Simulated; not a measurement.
## Run report: Nd²⁺, atomic calculation

The Nd²⁺ ion in the configuration [Xe] 4f4 (high spin). Computed at this level: scalar-relativistic Kohn-Sham, BLYP, spin-polarised, spherical densities, finite nucleus (the in-house radial solver).

The input:
```
Z 60
configuration [Xe] 4f4
relativity scalar-relativistic
functional b88,lyp
spin polarised
nucleus finite rms 4.9123 fm
c 137.035999084
```

Energies in input and log are in hartree, lengths in bohr (the nuclear radius in fm).

Output:
```
1s      1   1.0000       -1595.49956298
2s      1   1.0000        -258.44628927
2p      1   3.0000        -231.11392999
3s      1   1.0000         -56.42714308
3p      1   3.0000         -47.80622695
3d      1   5.0000         -35.83377513
4s      1   1.0000         -11.62205060
4p      1   3.0000          -8.79937319
4d      1   5.0000          -4.78691180
4f      1   4.0000          -0.56216475
5s      1   1.0000          -1.98167191
5p      1   3.0000          -1.29751019
1s      2   1.0000       -1595.49957721
2s      2   1.0000        -258.44587805
2p      2   3.0000        -231.11368289
3s      2   1.0000         -56.38851051
3p      2   3.0000         -47.76781847
3d      2   5.0000         -35.80396301
4s      2   1.0000         -11.51481335
4p      2   3.0000          -8.69176771
4d      2   5.0000          -4.67952526
4f      2   0.0000          -0.47125554
5s      2   1.0000          -1.91621455
5p      2   3.0000          -1.24705857
Etot -9623.711145682015
Ekin 10241.97373152099
Encl -23345.17048639792
Eh 3702.2091524688217
Exc -222.72354327390545
err 6.607379530651415e-09
it 16
```

Slater integrals of the outer shells (hartree):

```tsv
integral	value
F0(4f,4f)	0.8822
F2(4f,4f)	0.4027
F4(4f,4f)	0.2495
F6(4f,4f)	0.1786
F0(4f,5p)	0.6143
F2(4f,5p)	0.2289
G2(4f,5p)	0.1378
G4(4f,5p)	0.1026
F0(4f,5s)	0.6870
G3(4f,5s)	0.1515
F0(4f,4d)	1.0377
F2(4f,4d)	0.4800
F4(4f,4d)	0.3027
G1(4f,4d)	0.5643
G3(4f,4d)	0.3501
G5(4f,4d)	0.2464
F0(5p,5p)	0.5274
F2(5p,5p)	0.2838
F0(5p,5s)	0.5649
G1(5p,5s)	0.3770
```

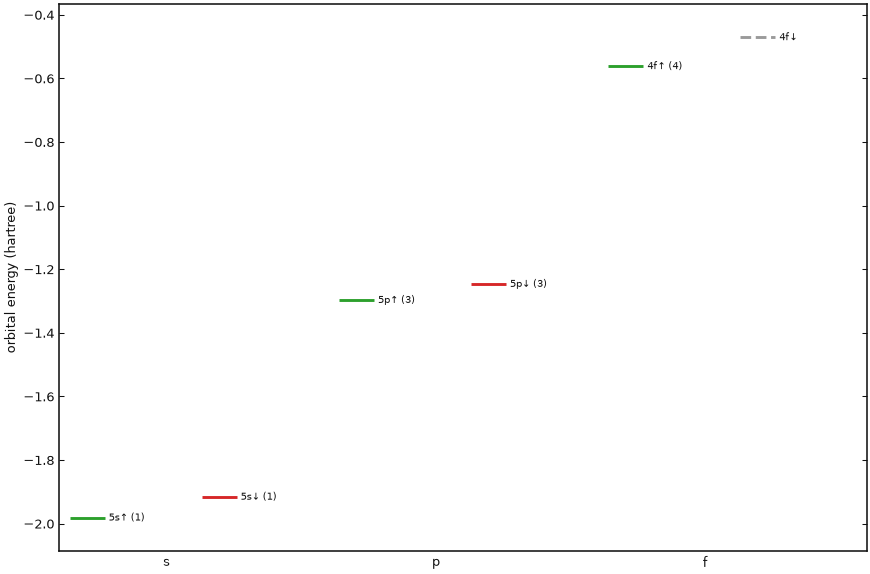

**Figure 1.** The outer levels are drawn by angular momentum (occupations in brackets, up spins at the left of each column and down spins at the right, empty levels dashed). The highest occupied level is 4f up at −0.562 hartree. The highest 3 occupied levels, from the top down, are 4f up (−0.562 hartree), 5p down (−1.25 hartree), 5p up (−1.30 hartree). The lowest empty level drawn is 4f down at −0.471 hartree. The largest exchange splitting (down less up) among the shells drawn in both spins is that of 4f, 0.0909 hartree.

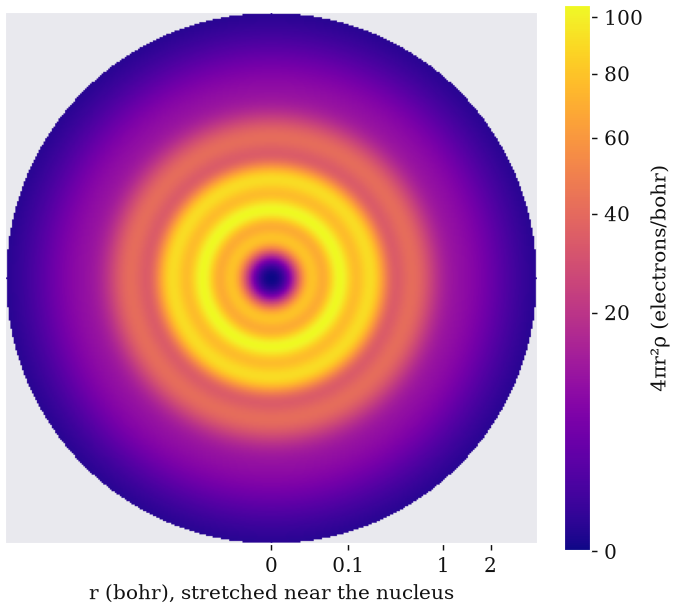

**Figure 2.** The radial density 4πr²ρ as a disc about the nucleus, with the radius drawn as r to the power 0.35. There are 4 maxima, at r = 0.0164, 0.0732, 0.205 and 0.567 bohr, parted by minima at 0.0316, 0.134 and 0.412 bohr, inside which lie 2.0, 11.1 and 29.1 electrons. The configuration has 5 principal shells, so not every shell has a maximum of its own.

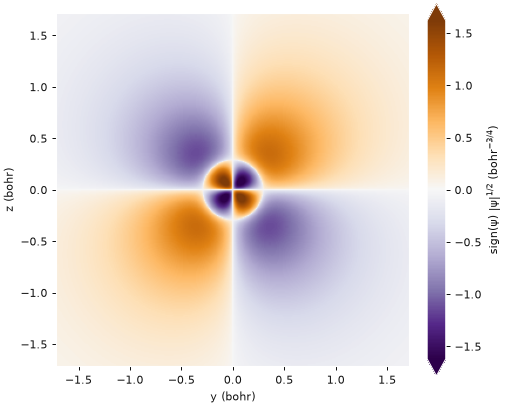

**Figure 3.** The 4d(yz) orbital of up spin. In the yz plane through the nucleus, the colour gives the signed square root of ψ. The radial function comes from the spherical calculation and is multiplied by a real spherical harmonic; the overall sign is chosen so that the largest lobe of P(r) is positive; at the scalar-relativistic level it is the large component. It has the nodal planes xy and xz and 1 radial node, at r = 0.293 bohr. The outermost maximum of P² lies at 0.619 bohr, ⟨r⟩ = 0.708 bohr, 90 % of the charge lies within 1.06 bohr, and the eigenvalue is −130.3 eV, with 5 electrons in the shell for this spin.

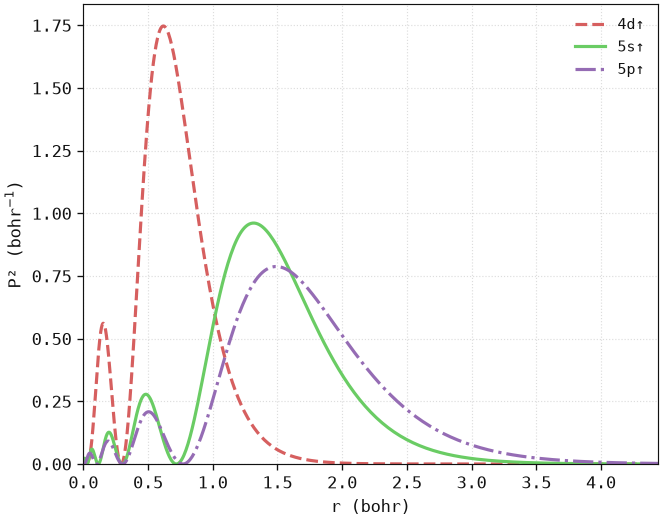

**Figure 4.** The radial probability densities P² of 5p up, 4d up and 5s up. 4d up: outer maximum at 0.619 bohr, ⟨r⟩ = 0.708 bohr, 1 node, eigenvalue −130.3 eV; 5s up: outer maximum at 1.32 bohr, ⟨r⟩ = 1.46 bohr, 4 nodes, eigenvalue −53.9 eV; 5p up: outer maximum at 1.49 bohr, ⟨r⟩ = 1.71 bohr, 3 nodes, eigenvalue −35.3 eV. The innermost lobes are too small to be seen at this scale.

Key numbers:

- outcome: converged
- total energy: −9623.7111 hartree
- kinetic energy: 10241.9737 hartree
- electron–nucleus energy: −23345.1705 hartree
- Hartree energy: 3702.2092 hartree
- exchange–correlation energy: −222.723543 hartree
- radius at density 0.001 e/bohr³: 3.61 bohr
- SCF iterations: 16
- hardware: 1 CPU thread, shared host

Time and hardware: the run behind this took 0.33 s (wall time) on one thread (processor not recorded).
